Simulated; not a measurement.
# GaCO+ (triplet): trial inputs and their diagnosis

3 inputs are run for GaCO+ (triplet) as typed; the log has to tell whether the result can be used and what must change.

Method: the settings change from run to run; program: unnamed code, Gaussian basis.

29 further runs of the same task are left out: 4 for a known fault of the program, 11 that didn't finish, 14 set aside as unsound or not needed.

## (1) The geometry

The geometry is a PBE0/def2-TZVP stationary point (not a proven minimum) of the parent state, kept for this charge and spin. No spin-orbit coupling is included. The filled d shell of Ga may be among the frozen orbitals whatever the setting's name suggests; the logs give the count.

3 atoms, charge 1, spin multiplicity 3.

Atoms are counted from 1 here; the program's logs count them from 0.

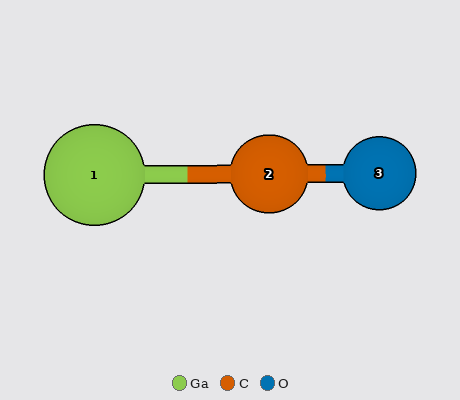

The geometry (gallium green, carbon orange, oxygen blue); atoms are numbered from 1 in the order of the file.

## (2) Try 1

Contents of in.yaml:

```yaml
crystal:
  periodic: [false, false, false]
  atoms:
    - {symbol: Ga, position_ang: [0.000000, 0.000000, 1.613200]}
    - {symbol: C, position_ang: [0.000000, 0.000000, -0.226200]}
    - {symbol: O, position_ang: [0.000000, 0.000000, -1.387000]}
basis:
  gaussian: {orbitals: "6-31G*", point_charges: [{charge: 0.50, position_ang: [3.585, -0.344, -0.650]}]}
total_charge: 1
magnetization: {spin_polarized: false, initial_magnetization: 2}
hamiltonian: {xc: r2scan}
correlation: {method: fic_mrcisd_q, electrons: outside_noble_gas, active_space: {window: {electrons: 4, orbitals: 4}}}
scf: {lower_state_search: off}
```

On the command line:

```console
dft run in.yaml --threads 1 --pin off --events-out ev --progress --plain --max-ram 2393MiB
```

The program printed:

```text
Error: invalid value for `correlation.active_space`: it starts from restricted Hartree–Fock orbitals; set hamiltonian.xc: hf without magnetization.spin_polarized
```

It took 0.03 s on 1 thread of Arm Neoverse V2, shared host.

**Diagnosis.** The run was refused. An active space is asked on a functional's orbitals. Fix: start from Hartree-Fock.

## (3) Try 2

Contents of in.yaml:

```yaml
crystal:
  periodic: [false, false, false]
  atoms:
    - {symbol: Ga, position_ang: [0.000000, 0.000000, 1.613200]}
    - {symbol: C, position_ang: [0.000000, 0.000000, -0.226200]}
    - {symbol: O, position_ang: [0.000000, 0.000000, -1.387000]}
basis:
  gaussian: {orbitals: STO-3G, point_charges: [{charge: -0.50, position_ang: [4.822, -0.541, 0.230]}]}
total_charge: 1
magnetization: {spin_polarized: false, initial_magnetization: 2}
correlation: {active_space: {window: {electrons: 4, orbitals: 4}, places: [1, 2]}}
scf: {omitted_lower_state_checks: [cluster_reference]}
```

Launched as before.

The program printed:

```text
Error: invalid value for `correlation.active_space`: name one of window, places and ras
```

It took 0.03 s on 1 thread of Arm Neoverse V2, shared host.

Diagnosis: The run was refused. The active space is defined twice. To mend it, keep one definition.

## (4) Try 3

Contents of in.yaml:

```yaml
crystal:
  periodic: [false, false, false]
  atoms:
    - {symbol: Ga, position_ang: [0.000000, 0.000000, 1.613200]}
    - {symbol: C, position_ang: [0.000000, 0.000000, -0.226200]}
    - {symbol: O, position_ang: [0.000000, 0.000000, -1.387000]}
basis:
  gaussian: {orbitals: def2-TZVPP, point_charges: [{charge: -0.50, position_ang: [2.777, 0.735, 0.208]}]}
total_charge: 1
magnetization: {spin_polarized: false, initial_magnetization: 2}
correlation: {method: ccsdtq, electrons: all, diis_vectors: 12}
scf: {lower_state_search: full}
output: {forces: true}
```

The command is unchanged.

The program printed:

```text
Functional definition: HF
  name "HF"
  cite "Fock, Z. Phys. 61, 126 (1930) doi:10.1007/BF01340294"
  parent pbe
  exchange = exact_x
  correlation = 0
1300 factors; integrals over basis functions are off by at most 2.5e-7 eV
mean field evaluation 1: about -55386.6282 eV, gradient 6.1e1 eV
mean field evaluation 2: about -55386.6325 eV, gradient 6.1e1 eV
mean field evaluation 4: about -55394.5183 eV, gradient 1.9e1 eV
mean field evaluation 8: about -55395.9702 eV, gradient 9.3e-1 eV
mean field evaluation 16: about -55395.9812 eV, gradient 1.9e-6 eV
mean field evaluation 32: about -55395.9632 eV, gradient 8.4e-1 eV
mean field evaluation 64: about -55395.7478 eV, gradient 4.1e-1 eV
mean field evaluation 96: about -55395.9766 eV, gradient 2.7e-1 eV
mean field evaluation 128: about -55338.6027 eV, gradient 1.5e2 eV
mean field evaluation 160: about -55395.9812 eV, gradient 2.8e-4 eV
mean field evaluation 192: about -55395.9812 eV, gradient 2.1e-2 eV
mean field evaluation 224: about -55383.9532 eV, gradient 3.8e-2 eV
mean field evaluation 256: about -55391.6907 eV, gradient 4.2e-4 eV
mean field evaluation 288: about -55390.8807 eV, gradient 9.3e-4 eV
mean field evaluation 320: about -55391.7658 eV, gradient 7.9e-3 eV
mean field evaluation 352: about -55391.1307 eV, gradient 6.8e-1 eV
mean field evaluation 384: about -55395.7493 eV, gradient 7.3e-2 eV
mean field evaluation 416: about -55391.3657 eV, gradient 8.8e0 eV
mean field evaluation 448: about -55388.6632 eV, gradient 4.6e0 eV
mean field evaluation 480: about -55390.2852 eV, gradient 2.7e-2 eV
mean field -55395.98119243 eV, -2035.7647600772 hartree, gradient 1.9e-6 eV, S^2 2.000000; 14 other end points of the search recorded, 0 dependent functions left out
mean field evaluation 512: about -55396.0577 eV, gradient 3.2e-1 eV
mean field evaluation 544: about -55395.8329 eV, gradient 7.9e-4 eV
determinant -55395.98119243 eV, -2035.7647600772 hartree, with singles and doubles -55414.85670799 eV, -2036.4584224796 hartree
determinant -55395.74928583 eV, -2035.7562376668 hartree, with singles and doubles -55414.64021583 eV, -2036.4504665395 hartree
```

It took 99 s on 1 thread of Arm Neoverse V2, shared host.

Diagnosis: The run was cut at its time limit. The job is too large for the time given. Cure: a smaller basis or space, or a lower level; a longer limit helps only where the log shows it near its end.

## (5) Summary

```csv
try,level,ended,cause,time
1,"MRCISD+Q(4,4)/6-31G*",refused,an active space is asked on a functional's orbitals,0.03 s
2,"CASSCF(4,4)/STO-3G",refused,the active space is defined twice,0.03 s
3,CCSDTQ on ROHF/def2-TZVPP,cut at its time limit,the job is too large for the time given,99 s
```

2 refused, 1 cut at its time limit.
